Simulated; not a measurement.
# CHCl3W: single-point calculation

- system: CHCl3W (W(CH)Cl3)
- method: RKS PBE0-D4/def2-TZVP

The geometry comes from this level: PBE-D4/def2-SVP.

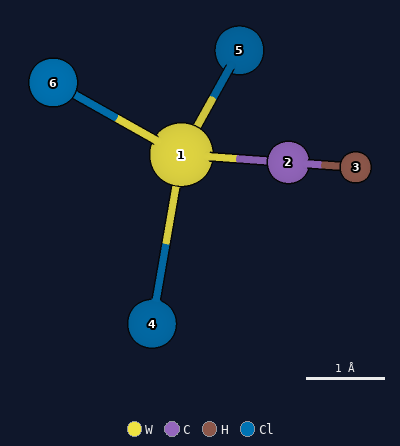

Figure 1. The input geometry (ball-and-stick view, seen at a tilt; atoms are numbered from 1 in the order of the input). Sticks mark near contacts. Bond lengths as drawn: Cl–W 2.28 Å, C–H 1.10 Å and C–W 1.75 Å.

### Input
```yaml
crystal:
  periodic: [false, false, false]
  atoms:
    - {symbol: W, position_ang: [-0.006704, -0.003262, -0.495391]}
    - {symbol: C, position_ang: [0.017132, 0.008234, 1.257345]}
    - {symbol: H, position_ang: [0.032194, 0.015523, 2.357707]}
    - {symbol: Cl, position_ang: [2.201925, -0.001738, -1.070106]}
    - {symbol: Cl, position_ang: [-1.126844, 1.909830, -1.037301]}
    - {symbol: Cl, position_ang: [-1.117703, -1.928578, -1.012264]}
basis:
  gaussian: {orbitals: def2-TZVP, initial_orbitals: start.molden}
hamiltonian: {xc: pbe0, dispersion: d4}
scf: {omitted_lower_state_checks: [starts]}
output: {orbitals: {seedname: orbitals}}
```

Hardware: 4 threads of Arm Neoverse V2, 23 GiB of memory available, shared host.

Command:
```bash
dft run in.yaml --threads 4 --pin off --events-out ev --progress --plain --max-ram 3916MiB
```

### Output
```
Functional definition: PBE0
  name "PBE0"
  cite "Adamo & Barone, J. Chem. Phys. 110, 6158 (1999) doi:10.1063/1.478522"
  cite "Perdew, Burke & Ernzerhof, Phys. Rev. Lett. 77, 3865 (1996) doi:10.1103/PhysRevLett.77.3865"
  parent pbe
  parameter a = 0.25
  parameter kappa = 0.804
  parameter beta = 0.06672455060314922
  exchange = (1 - a)*pbe_x(kappa = kappa, mu = beta*pi^2/3) + a*exact_x
  correlation = pbe_c(beta = beta)
these checks for a lower state are left out or cut short: starts
1428 factors; their error is unknown
mean field evaluation 1: about -40435.1704 eV, gradient 1.8e2 eV
mean field evaluation 2: about -40437.9935 eV, gradient 4.0e0 eV
mean field evaluation 4: about -40438.1533 eV, gradient 2.4e-1 eV
mean field evaluation 8: about -40438.1534 eV, gradient 2.1e-5 eV
mean field -40438.15339236 eV, -1486.0747272044 hartree, gradient 2.1e-5 eV, S^2 0.000000; 0 other end points of the search recorded, 0 dependent functions left out
reference -40438.15342276 eV, -1486.0747283215 hartree; 36, 36 occupied and 152, 152 virtual orbitals, 1428 factors
Total energy: -40438.36849703 eV, -1486.0826321553 hartree
Checks for a lower state left out: starts
```

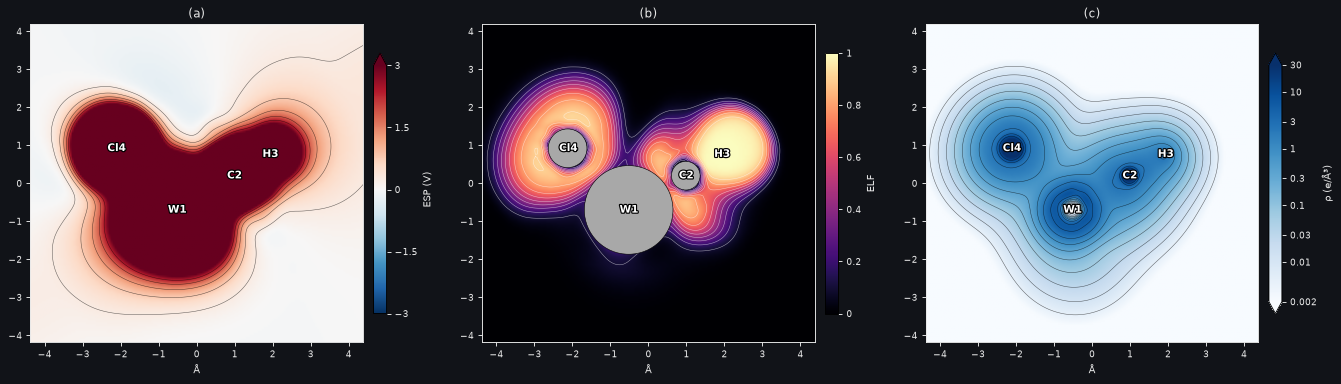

Figure 2. (a) electrostatic potential; (b) electron localisation function; (c) electron density on the plane of atoms C2, W1 and Cl4. Grey discs, where drawn, cover atomic cores. The section cuts through W, C, H and Cl sites. W–Cl (2.28 Å): ρ at the midpoint is about 0.73 e/Å³; the ELF peaks at about 0.85 in the valence shell of Cl, 0.8 Å from its nucleus, and is about 0.40 at the midpoint. The potential has no marked negative region in this plane.

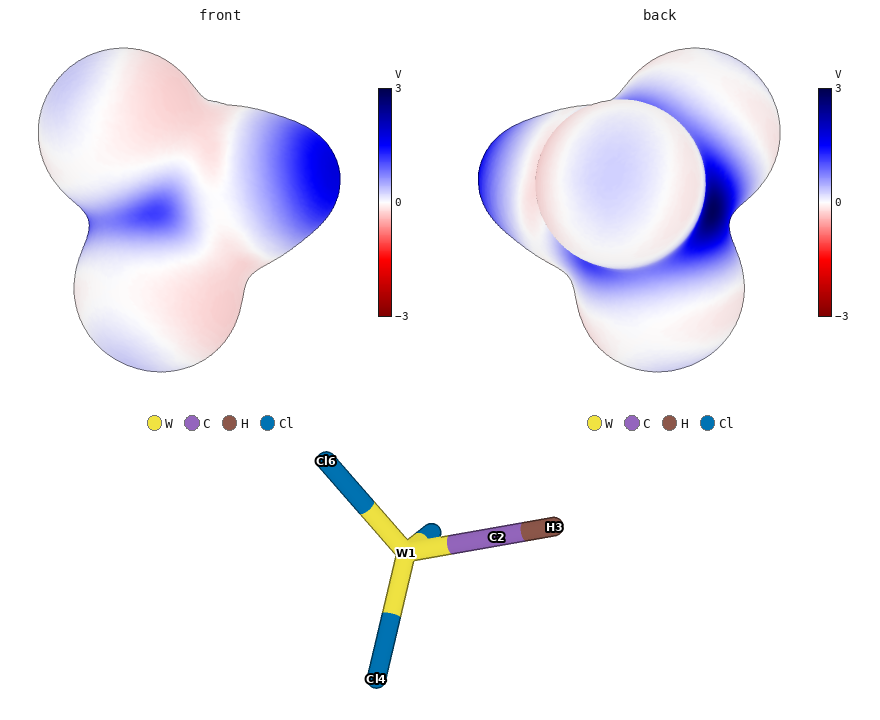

Figure 3. The electrostatic potential painted on the density surface at 0.002 e/bohr³, seen at a tilt and from behind; the colour scale runs from red (negative) to blue (positive). The bare structure is drawn below in the same view.

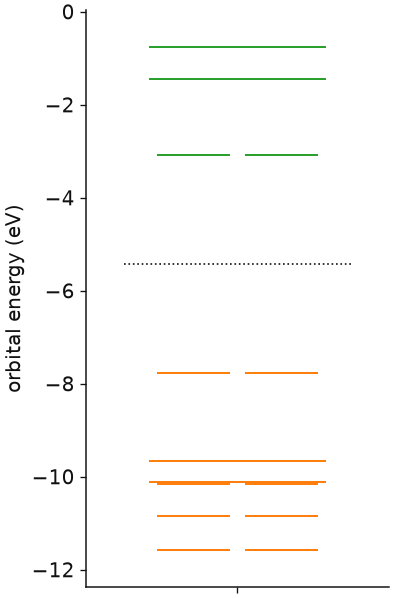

Figure 4. Orbital energies near the frontier; the dotted line parts filled from empty levels, and levels within 0.02 eV of each other stand side by side. Highest filled −7.77 eV, lowest empty −3.08 eV, 4.69 eV apart.

### Key numbers

```tsv
quantity	value
outcome	converged
total energy	−40438.3685 eV
mean-field energy	−40438.1534 eV
dispersion energy	−0.2151 eV
SCF solution under orbital rotations	stable
HOMO	−7.77 eV
LUMO	−3.08 eV
wall time	3.3 s (CPU time 12 s)
peak memory	0.56 GiB
```
